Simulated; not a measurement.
# Dopants and impurities in Al₂O₃

Foreign atoms in Al₂O₃ (R3̄c): Br on an O site (Br_O); Te on an O site (Te_O); P on an O site (P_O); Cl on an O site (Cl_O); As on an O site (As_O); S on an O site (S_O). All were run with PBEsol. Each line is the lowest formation energy of one defect, its slope the charge, its dots the transition levels. Chemical potentials are those of the pure elements.

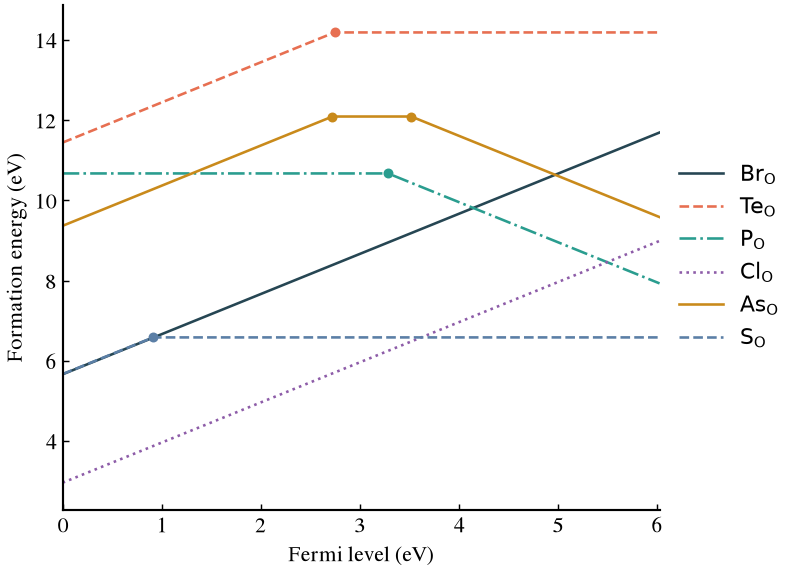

Br_O and Cl_O are donors for every position of the Fermi level in the gap. P_O is an acceptor with its level in the gap, 3.29 eV above the valence edge. Te_O and S_O are donors with their level in the gap; Te_O has the shallowest, 3.28 eV below the conduction edge. As_O can act either way, depending on the Fermi level.

```
defect  charge states  transition levels above the valence edge (eV)
  Br_O        +1 to 0                            none, +1 throughout
  Te_O        +1 to 0                                   +1/0 at 2.75
   P_O        0 to −1                                   0/−1 at 3.29
  Cl_O        +1 to 0                            none, +1 throughout
  As_O       +1 to −1                  +1/0 at 2.72 and 0/−1 at 3.52
   S_O        +1 to 0                                   +1/0 at 0.91
```

Charged states carry finite-size corrections of up to 0.60 eV. PBEsol gives a gap of 6.03 eV, probably less than the measured one, and it can misplace deep levels by an eV or more. Compounds of the foreign elements can set lower chemical potentials, which raises each defect's energy by an amount of its own and leaves its levels alone; so compare slopes and levels rather than heights.

Values given without a source come from calculations.

Wall times in the study that this comes from, which may hold more runs than are used here:

| run | level | formula | atoms | charge | k-mesh | cutoff | hardware | runs | wall time |
| --- | --- | --- | --- | --- | --- | --- | --- | --- | --- |
| cell relaxation | PBEsol | Al2O3 | 10 | 0 | 7×7×7 | 420 eV | 8 threads of Arm Neoverse V2, overloaded host | 1 | 22 s |
| DFPT phonons | PBEsol | Al2O3 | 10 | 0 | 6×6×6 | 420 eV | 8 threads of Arm Neoverse V2, shared host | 1 | 83 s |
| SCF | PBEsol | Al2O3 | 10 to 80 | 0 | 1×1×1 to 7×7×7 | 420 eV | 8 threads of Arm Neoverse V2, shared host | 2 | 1.1 to 4.2 s each |
| relaxation of atoms | PBEsol | Al2O3; Al32BrO47 | 80 | 0 to +1 | 1×1×1 | 420 eV | 8 threads of Arm Neoverse V2, shared host | 3 | 7.9 to 42 s each |
| relaxation of atoms | PBEsol, spin-polarised | Al32BrO47 | 80 | 0 | 1×1×1 | 420 eV | 8 threads of Arm Neoverse V2, shared host | 1 | 63 s |
| relaxation of atoms and bands | PBEsol | Al2O3 | 10 | 0 | 2×2×2 | 420 eV | 8 threads of Arm Neoverse V2, shared host | 1 | 3.4 s |
| SCF and fields at the nuclei, from a saved state | PBEsol, spin-polarised | Al32BrO47 | 80 | 0 | 2×2×2 | 420 eV | 8 threads of Arm Neoverse V2, shared host | 1 | 1.7 min |
| SCF, from a saved state | PBEsol | Al32BrO47 | 80 | +1 | 2×2×2 | 420 eV | 8 threads of Arm Neoverse V2, shared host | 1 | 29 s |
| SCF, from a saved state | PBEsol, spin-polarised | Al32BrO47 | 80 | 0 | 2×2×2 | 420 eV | 8 threads of Arm Neoverse V2, shared host | 1 | 51 s |
| SCF and bands | PBEsol | Al2O3 | 10 | 0 | 4×4×4 | 420 eV | 8 threads of Arm Neoverse V2, shared host | 1 | 2 s |
| place-levels (post-processing) | PBEsol | Al32BrO47 | 80 | 0 | – | – | 8 threads of Arm Neoverse V2, shared host | 1 | 0.21 s |
| relaxation of atoms | PBEsol, spin-polarised | Al32TeO47; Al32ClO47; Al32SO47 | 80 | -1 to +1 | 1×1×1 | 420 eV | 4 threads of Arm Neoverse V1, shared host | 5 | 86 s to 4.2 min each |
| relaxation of atoms | PBEsol | Al32TeO47; Al32ClO47; Al32SO47 | 80 | -1 to +1 | 1×1×1 | 420 eV | 4 threads of Arm Neoverse V1, shared host | 4 | 48 to 55 s each |
| relaxation of atoms and bands | PBEsol | Al2O3 | 10 | 0 | 2×2×2 | 420 eV | 4 threads of Arm Neoverse V1, shared host | 3 | 2.6 to 2.7 s each |
| SCF and fields at the nuclei, from a saved state | PBEsol, spin-polarised | Al32TeO47; Al32ClO47; Al32SO47 | 80 | -1 to +1 | 2×2×2 | 420 eV | 4 threads of Arm Neoverse V1, shared host | 5 | 2 to 3 min each |
| SCF, from a saved state | PBEsol | Al32TeO47; Al32ClO47; Al32SO47 | 80 | -1 to +1 | 2×2×2 | 420 eV | 4 threads of Arm Neoverse V1, shared host | 8 | 51 to 76 s each |
| SCF and bands | PBEsol | Al2O3 | 10 | 0 | 4×4×4 | 420 eV | 4 threads of Arm Neoverse V1, shared host | 3 | 2.7 to 3.1 s each |
| place-levels (post-processing) | PBEsol | Al32TeO47; Al32ClO47; Al32SO47 | 80 | 0 | – | – | 4 threads of Arm Neoverse V1, shared host | 3 | 0.35 to 0.39 s each |
| cell relaxation | PBEsol | Al2O3 | 10 | 0 | 7×7×7 | 420 eV | 2 threads of Arm Neoverse V2, shared host | 1 | 21 s |
| DFPT phonons | PBEsol | Al2O3 | 10 | 0 | 6×6×6 | 420 eV | 2 threads of Arm Neoverse V2, shared host | 1 | 2.9 min |
| relaxation of atoms | PBEsol | Al32PO47; Al2O3 | 10 to 80 | -1 to 0 | 1×1×1 to 2×2×2 | 420 eV | 2 threads of Arm Neoverse V2, shared host | 2 | 0.99 to 92 s each |
| relaxation of atoms | PBEsol, spin-polarised | Al32PO47 | 80 | 0 | 1×1×1 | 420 eV | 2 threads of Arm Neoverse V2, shared host | 1 | 3 min |
| SCF, from a saved state | PBEsol | Al32PO47 | 80 | -1 | 1×1×1 | 420 eV | 2 threads of Arm Neoverse V2, shared host | 1 | 19 s |
| SCF and fields at the nuclei, from a saved state | PBEsol, spin-polarised | Al32PO47 | 80 | 0 | 1×1×1 | 420 eV | 2 threads of Arm Neoverse V2, shared host | 1 | 52 s |
| SCF and bands | PBEsol | Al2O3 | 10 | 0 | 2×2×2 | 420 eV | 2 threads of Arm Neoverse V2, shared host | 1 | 4.6 s |
| place-levels (post-processing) | PBEsol | Al32PO47 | 80 | 0 | – | – | 2 threads of Arm Neoverse V2, shared host | 1 | 0.13 s |
| SCF, from a saved state | PBEsol, spin-polarised | Al32ClO47 | 80 | 0 | 2×2×2 | 420 eV | 4 threads of Arm Neoverse V1, shared host | 2 | 92 s to 2.1 min each |
| relaxation of atoms | PBEsol | Al32AsO47 | 80 | -1 to +1 | 1×1×1 | 420 eV | 4 threads of Arm Neoverse N1, shared host | 2 | 93 s to 4.1 min each |
| relaxation of atoms | PBEsol, spin-polarised | Al32AsO47 | 80 | 0 to +1 | 1×1×1 | 420 eV | 4 threads of Arm Neoverse N1, shared host | 2 | 3 min each |
| relaxation of atoms and bands | PBEsol | Al2O3 | 10 | 0 | 2×2×2 | 420 eV | 4 threads of Arm Neoverse N1, shared host | 1 | 4.5 s |
| SCF, from a saved state | PBEsol | Al32AsO47 | 80 | -1 to +1 | 2×2×2 | 420 eV | 4 threads of Arm Neoverse N1, shared host | 2 | 1.7 to 1.9 min each |
| SCF, from a saved state | PBEsol, spin-polarised | Al32AsO47 | 80 | 0 | 2×2×2 | 420 eV | 4 threads of Arm Neoverse N1, shared host | 3 | 4 to 4.4 min each |
| SCF and fields at the nuclei, from a saved state | PBEsol, spin-polarised | Al32AsO47 | 80 | 0 to +1 | 2×2×2 | 420 eV | 4 threads of Arm Neoverse N1, shared host | 2 | 4 to 4.3 min each |
| SCF and bands | PBEsol | Al2O3 | 10 | 0 | 4×4×4 | 420 eV | 4 threads of Arm Neoverse N1, shared host | 1 | 4.7 s |
| place-levels (post-processing) | PBEsol | Al32AsO47 | 80 | 0 | – | – | 4 threads of Arm Neoverse N1, shared host | 1 | 0.7 s |

Each time is that of one step. Some steps read the files of earlier runs, which need not all be listed here.
